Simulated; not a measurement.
# The vacancy V_O (site 2) in ZrO2 (P2_1/c) at charge +2, part 2 of 2

Aim: the structure, spin and electronic states of V_O (site 2) in ZrO2 (P2_1/c) with charge +2. The model is a cell of 96 host atoms with 1 O taken out.

Plane-wave PAW DFT, r2SCAN and PBEsol; relaxation and single points of a defect supercell at fixed charge in a uniform background.

So far: The starting structure; Geometry, r2SCAN.

## 3. Single point

Level of this step: plane-wave PAW DFT, r2SCAN; single point of a charged defect supercell on the structure relaxed with r2SCAN; PAW set soft_1.

The relaxed structure is kept and the sampling changed to a 2×2×2 shifted mesh. This run also reports how far each state near the gap is spread.

The sampling is now a 2×2×2 shifted mesh.

Input file qp2.point/input.yaml:

```yaml
crystal:
  checkpoint: "../qp2.relax.run"
  host: checkpoint
total_charge: 2
basis:
  ecutwfc: 500
  xc_grid: 2
hamiltonian:
  xc: r2scan
  pseudopotentials: { kind: paw, paw: { folder: soft_1 } }
kpoints:
  mp_grid: { grid: [2, 2, 2], shift: [0.5, 0.5, 0.5] }
scf:
  occupations: { method: fermi_dirac, width: 0.01 }
  max_iter: 100
output:
  forces: true
  eigenvalues: true
  charged_corrections:
    epsilon: [[5.41, 0.0, 0.17], [0.0, 5.46, 0.0], [0.17, 0.0, 5.06]]
    static_epsilon: [[24.57, 0.0, 1.56], [0.0, 22.75, 0.0], [1.56, 0.0, 17.9]]
    defect_position: [0.724802, 0.371314, 0.488953]
  eigenstates: { localisation: true }
  populations: true
  band_densities: [{ bands: [v1, v1] }, { bands: [c1, c1] }]
  write_density: true
  write_potential: true
  volumetric_format: npy
checkpoint:
  read: "../qp2.relax.run"
  write: "../qp2.point.run"
  compress: false
  write_wavefunctions: false
  write_every: 100000
```

Run with:

```bash
dft run input.yaml --threads 8 --pin off --max-ram 15073MiB --backend cpu --events-out ev --progress --plain --runs-dir out
```

Numbers of over 12 decimals in the logs are rounded to 6 here.

The program printed:

```text
[...]
crystal.checkpoint: the structure is that of <dir>, a `relax` run, at its step 5: its result, under r2scan at a charge of 2 e; 95 atoms read, 0 with a starting moment; crystal.structure_sha256 for this input is
[...]
Crystal: 95 atoms, lattice volume = 1132.759 Å³
Basis set: ecut = 500 eV, 28759 PW (Γ), exchange–correlation on 160×160×160 points (8 copies of the dense FFT grid, shifted against one another)
Bands: 475, of which v1, the nominal top of the filled ones, is band 380 counted from 1 (379 counted from 0)
Symmetry: 1 space group operations
[...]
k-points: 4 of 8 (time reversal used)
[...]
Stability of the state it starts from, as read at its close in the unpolarized treatment: not read negative (Ritz values of 1 − χ₀K, real part plus size of imaginary part, from 0.94 to 1.2, by its mixing steps under no symmetry)
[...]
SCF iter   4: F=-170277.464943 eV  HF=-170277.464943 eV  |F-HF|=9.34e-9  |Δ(HF+E_count)|=   1.19e-8  Δρ=1.85e-6  dr2=2.54e-8  dr2_τ=2.78e-9  ethr=1.32e-11  ⟨swp⟩=9.2  Hψ=12290  notcnv=0
SCF 1 converged in 4 iterations: F = -170277.464943 eV  dr2 = 2.54e-8
[...]
SCF converged after 4 iterations
Free energy (F): -170277.464943 eV
[...]
Internal energy: -170277.464943 eV  (E = F + TS)
E sigma→0 (E₀):  -170277.464943 eV
Fermi energy:    11.706033 eV
[...]
--- Forces (eV/Å), atoms counted from 1 ---
  atom   1  Zr    -0.00205554    -0.00179995    -0.00774032
  atom   2  Zr    -0.00625644     0.00696616    -0.00403421
  [... 46 atoms left out ...]
  atom  49  Zr     0.00484614    -0.00077194     0.00115534
  [... 1 atom left out ...]
  atom  51  Zr     0.00727408    -0.00511898     0.00153018
  [... 4 atoms left out ...]
  atom  56  O      0.00001770     0.00329584     0.00438078
  [... 4 atoms left out ...]
  atom  61  Zr     0.00263177    -0.00126484     0.01295347
  [... 4 atoms left out ...]
  atom  66  O     -0.00363094     0.01260570     0.00876843
  atom  67  O     -0.00353046    -0.00228064     0.00342522
  [... 3 atoms left out ...]
  atom  71  O     -0.00166635    -0.00942978    -0.00380520
  [... 4 atoms left out ...]
  atom  76  O     -0.00234329     0.00338097     0.00221025
  [... 10 atoms left out ...]
  atom  87  Zr     0.00039281     0.00127932     0.00090283
  [... 2 atoms left out ...]
  atom  90  O     -0.00837750    -0.00901187    -0.00112845
  [... 5 atoms left out ...]
  max |Σ_I F_I| component: 9.99e-4 eV/Å
[...]
F Makov-Payne    = n/a  (the rows are of the electrons' constant alone; dft place-levels tells what screens the charge)
[...]
--- Band table (eV) ---
[...]
[... further k-points left out ...]
--- Löwdin populations: 95 sites ---
  site symbol       q [e]
     0     Zr     10.4222
     1     Zr     10.4342
  [... 46 atoms left out ...]
    48     Zr     10.4557
  [... 1 atom left out ...]
    50     Zr     10.4680
  [... 4 atoms left out ...]
    55      O      6.7859
  [... 4 atoms left out ...]
    60     Zr     10.4599
  [... 4 atoms left out ...]
    65      O      6.7830
    66      O      6.7761
  [... 3 atoms left out ...]
    70      O      6.7281
  [... 4 atoms left out ...]
    75      O      6.7014
  [... 10 atoms left out ...]
    86     Zr     10.4658
  [... 2 atoms left out ...]
    89      O      6.7638
  [... 5 atoms left out ...]
  spilling = 0.004112 (of n_electrons = 760.000000)
--- Band densities, each state counted as filled ---
  window                                       electrons  max residual (eV)  cut levels
  bands: [v1, v1]                               2.000000            7.6e-10           0
  bands: [c1, c1]                               2.000000             3.9e-5           0
```

Wall time 2 min (8 threads of Arm Neoverse V2, shared host); peak memory 11 GiB.

The column dr2 measures how far the density is from self-consistency, as an energy; F and HF (Harris–Foulkes) agree once it is small.

Under r2SCAN at a 2×2×2 shifted mesh the largest force component on this structure is 0.02 eV/Å.

From eigenstates.tsv, first k-point; energies on the run's zero. The participation number counts the atoms that a state is spread over, of 95; bands count from 0.

```csv
spin,band,energy (eV),occupation,participation,largest share on,share
both,374,9.503,2.00,43.7,O65,0.06
both,375,9.537,2.00,46.9,O58,0.04
both,376,9.609,2.00,56.8,O35,0.04
both,377,9.646,2.00,42.8,O58,0.04
both,378,9.806,2.00,22.1,O59,0.08
both,379,9.853,2.00,23.8,O47,0.06
both,380,13.567,0.00,12.0,Zr49,0.17
both,381,14.238,0.00,60.9,Zr85,0.03
both,382,14.342,0.00,55.5,Zr50,0.04
both,383,14.444,0.00,48.7,Zr40,0.07
both,384,14.533,0.00,53.9,Zr40,0.05
```

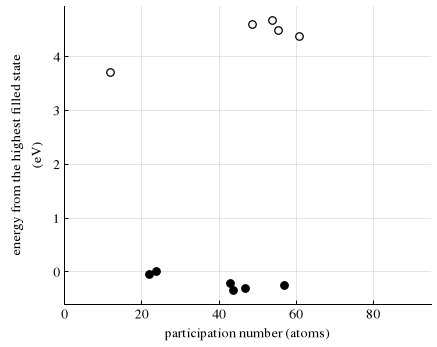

States next to the filling edge at the first k-point: energy against spread. Filled marks are occupied, open marks empty.

Under r2SCAN at the first k-point of a 2×2×2 shifted mesh, the highest filled state is spread over 24 of 95 atoms, and the lowest empty one, 3.71 eV above it, is spread over 12 of 95 atoms.

Valence electrons by atom (Löwdin), nearest atoms first, with the excess over far atoms of the same element, which can also hold differences between inequivalent host sites (the log counts sites from 0):

| atom | distance from the centre (Å) | electrons | excess |
| --- | --- | --- | --- |
| O66 | 2.25 | 6.783 | 0.064 |
| O71 | 2.29 | 6.728 | 0.009 |
| Zr51 | 2.35 | 10.468 | 0.042 |
| Zr49 | 2.37 | 10.456 | 0.030 |
| Zr87 | 2.43 | 10.466 | 0.040 |
| Zr61 | 2.44 | 10.460 | 0.034 |
| O56 | 2.51 | 6.786 | 0.067 |
| O67 | 2.55 | 6.776 | 0.057 |

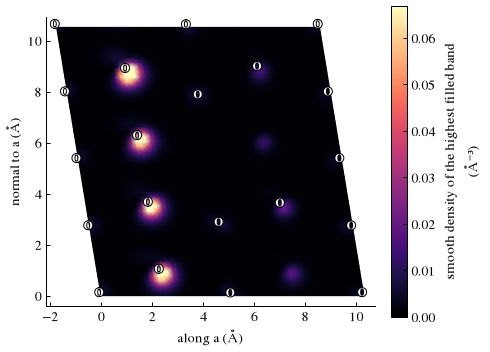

Smooth density of the highest filled band in the ac plane at fractional y = 0.371, through the centre, with atoms of O within 0.45 Å of it.

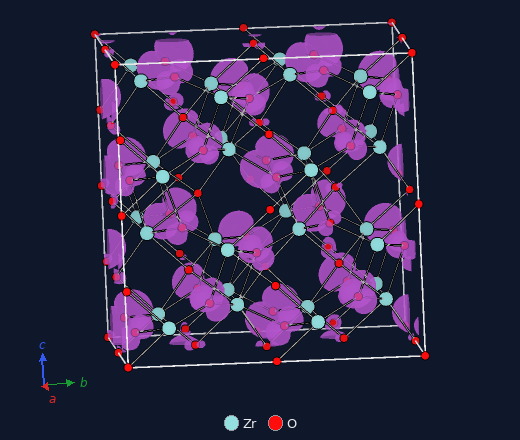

Surface of smooth density of the highest filled band = 0.0072 Å⁻³, which holds about 70 % of the integral of its size. Bonds to atoms that aren't drawn are left out.

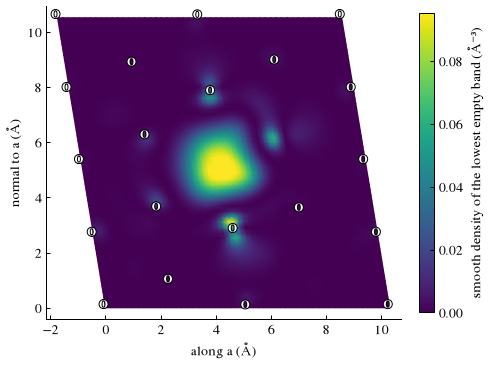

Smooth density of the lowest empty band in the ac plane at fractional y = 0.371, through the centre, with atoms of O within 0.45 Å of it.

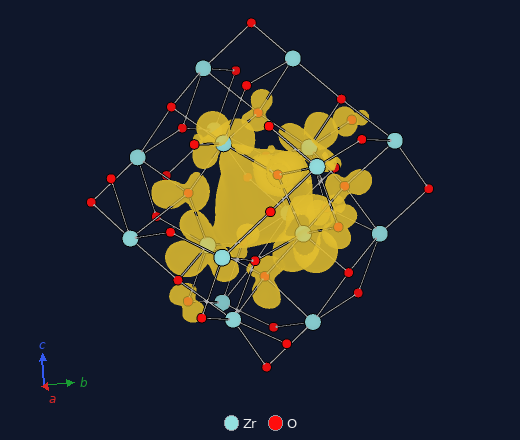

Surface of smooth density of the lowest empty band = 0.012 Å⁻³, which holds about 70 % of the integral of its size. Atoms within 5.5 Å of the centre are drawn.

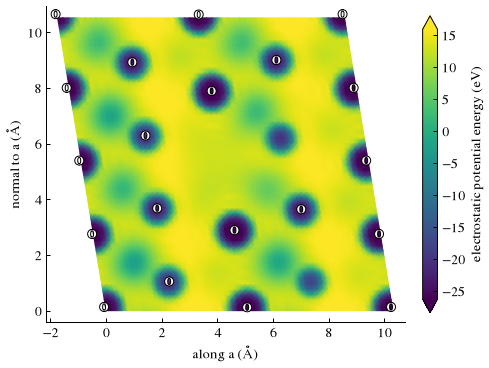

Electrostatic potential energy in the ac plane at fractional y = 0.371, through the centre, with atoms of O within 0.45 Å of it. With pseudopotentials it is smooth inside the atoms' cores, unlike the true potential.

## 4. Levels and charges at this geometry, PBEsol

PBEsol on the same structure is run to see how far the result rests on the functional, though not on the errors that semilocal functionals share; the sampling changes too, to one point at (¼, ¼, ¼), so differences hold both changes. This run also reports how far each state near the gap is spread.

The sampling is now one point at (¼, ¼, ¼).

qp2.pbesol/input.yaml, as its differences from qp2.point/input.yaml of step 3:

```diff
@@ -5,9 +5,9 @@
 basis:
-  ecutwfc: 500
+  ecutwfc: 420
   xc_grid: 2
 hamiltonian:
-  xc: r2scan
-  pseudopotentials: { kind: paw, paw: { folder: soft_1 } }
+  xc: pbesol
+  pseudopotentials: { kind: paw, paw: { folder: soft_1 }, xc_functional: pbe }
 kpoints:
-  mp_grid: { grid: [2, 2, 2], shift: [0.5, 0.5, 0.5] }
+  mp_grid: { grid: [1, 1, 1], shift: [0.25, 0.25, 0.25] }
 scf:
@@ -28,5 +28,5 @@
   volumetric_format: npy
+  elf: true
 checkpoint:
-  read: "../qp2.relax.run"
-  write: "../qp2.point.run"
+  write: "../qp2.pbesol.run"
   compress: false
```

The program printed:

```text
[...]
Crystal: 95 atoms, lattice volume = 1132.759 Å³
Basis set: ecut = 420 eV, 22157 PW (Γ), exchange–correlation on 144×144×144 points (8 copies of the dense FFT grid, shifted against one another)
Bands: 475, of which v1, the nominal top of the filled ones, is band 380 counted from 1 (379 counted from 0)
Symmetry: 1 space group operations
[...]
k-points: 1
[...]
SCF iter   1: F=—  HF=-167651.765778 eV  |F-HF|=—  |Δ(HF+E_count)|=         —  Δρ=5.35e-2  dr2=3.12e1  ethr=3.10e-3  ⟨swp⟩=5.0  Hψ=1730  notcnv=0  defer=74
[...]
SCF iter  12: F=-167646.588720 eV  HF=-167646.588720 eV  |F-HF|=4.45e-8  |Δ(HF+E_count)|=   6.88e-8  Δρ=2.57e-6  dr2=6.33e-8  ethr=1.32e-11  ⟨swp⟩=19.0  Hψ=3644  notcnv=0
SCF 1 converged in 12 iterations: F = -167646.588720 eV  dr2 = 6.33e-8
[...]
SCF converged after 12 iterations
Free energy (F): -167646.588720 eV
[...]
atom  90  O     -0.04247415     0.01156228    -0.00044129
[...]
max |Σ_I F_I| component: 3.03e-5 eV/Å
[...]
--- Band table (eV) ---
[...]
--- Löwdin populations: 95 sites ---
  site symbol       q [e]
     0     Zr     10.5486
     1     Zr     10.5593
[...]
48     Zr     10.5781
  [... 1 atom left out ...]
    50     Zr     10.5891
[...]
55      O      6.7213
[...]
60     Zr     10.5821
[...]
65      O      6.7182
    66      O      6.7113
[...]
70      O      6.6646
  [... 4 atoms left out ...]
    75      O      6.6386
  [... 10 atoms left out ...]
    86     Zr     10.5857
  [... 2 atoms left out ...]
    89      O      6.6992
  [... 5 atoms left out ...]
  spilling = 0.004121 (of n_electrons = 760.000000)
--- Band densities, each state counted as filled ---
  window                                       electrons  max residual (eV)  cut levels
  bands: [v1, v1]                               2.000000             2.4e-9           0
  bands: [c1, c1]                               2.000000             3.9e-4           0
[key lines of the parts left out:]
Fermi energy:    11.674540 eV
```

Wall time 29 s (8 threads); peak memory 2.8 GiB.

Under PBEsol at one point at (¼, ¼, ¼) the largest force component on this structure is 0.09 eV/Å.

Under PBEsol at one point at (¼, ¼, ¼), the highest filled state is spread over 25 of 95 atoms, and the lowest empty one, 3.27 eV above it, is spread over 13 of 95 atoms.

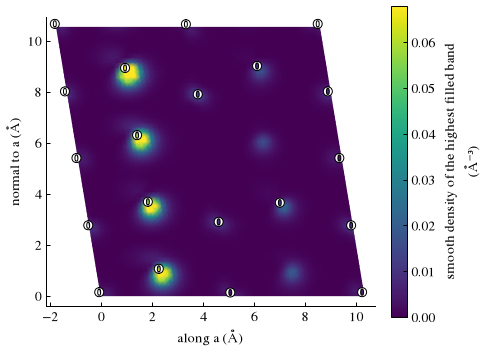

Smooth density of the highest filled band in the ac plane at fractional y = 0.371, through the centre, with atoms of O within 0.45 Å of it.

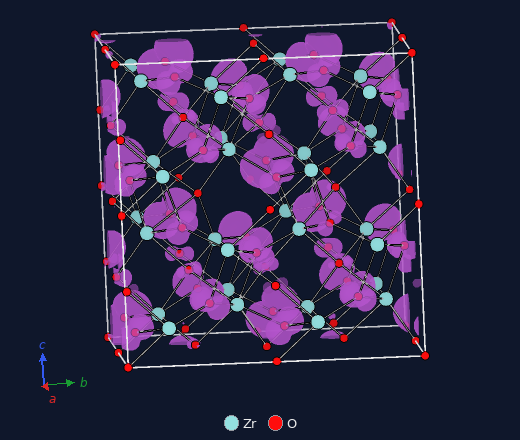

Surface of smooth density of the highest filled band = 0.0075 Å⁻³, which holds about 70 % of the integral of its size. Bonds to atoms that aren't drawn are left out.

From the caveats of place-levels on the r2SCAN run of this state at a 2×2×2 shifted mesh, each cut to its opening words:

- charge +2: it parts from the run at its places by a charge that spreads by about 2.1 Å along one vector (1.8 Å or more is wide), by its potential at epsilon [[5.41, 0, [...]
- charge +2: its alignment with the host at atomic sites is doubtful: the mean over the far sites moves by +0.0504 eV from their farther parts to their nearer, more than [...]

## 5. What came out

```json
{"charge": "+2", "total moment": "none, the run has no spin polarisation", "energy gained in the first finished relaxation of this state as set up": "4.83 eV, from the randomly displaced start", "largest displacement from the ideal sites (r2SCAN)": "0.35 Å", "atoms nearest to the centre (r2SCAN)": "O 2.25, O 2.29, Zr 2.35, Zr 2.37, Zr 2.43, Zr 2.44 Å", "highest filled state at the first k-point (r2SCAN, 2×2×2 shifted mesh)": "spread over 24 of 95 atoms", "lowest empty state at the first k-point (r2SCAN, 2×2×2 shifted mesh)": "3.71 eV above it, spread over 12 of 95 atoms", "highest filled state at the first k-point (PBEsol, one point at (¼, ¼, ¼))": "spread over 25 of 95 atoms", "lowest empty state at the first k-point (PBEsol, one point at (¼, ¼, ¼))": "3.27 eV above it, spread over 13 of 95 atoms"}
```

In words: At charge +2 the cell relaxes by 4.83 eV from its start (a figure that depends in part on that start) in its first finished relaxation; after the last one (r2SCAN) atoms stand up to 0.35 Å from the ideal sites; at the first k-point (r2SCAN, 2×2×2 shifted mesh) the highest filled state is spread over 24 of 95 atoms and the lowest empty one lies 3.71 eV above it. place-levels (r2SCAN) holds charge +2 at 0 μB, and puts (+2/+1) at 2.54 eV above the valence top, with a gap of 4.16 eV. The energy fell by 4.835 eV from the randomly displaced start; against the sites as typed, O66 ends farthest off, by 0.35 Å, once the mean shift is taken out. Against a neutral run at the same places, place-levels reads the difference in charge as wide (2.12 Å where it is widest against the cell, wide from 1.81 Å); the carrier so read can be that of either run. Limits (r2SCAN results): r2SCAN makes the gap too small and tends to spread out bound carriers.

[Logs are printed without paths, hosts, clocks, repeated set-up lines and the standing remarks that a program may print on its own settings, such as how far it seeks lower states.]

[Hosts, paths, dates, database ids (printed as entryN), source tags and the programs' standing remarks are cut or masked in the printed files.]

[A defect's name tells the site on which it was built; relaxed atoms can leave that site.]

[For some hosts the program warned that the k-mesh of the response run may be too coarse for force constants and the static dielectric constant; such warnings are not shown here.]
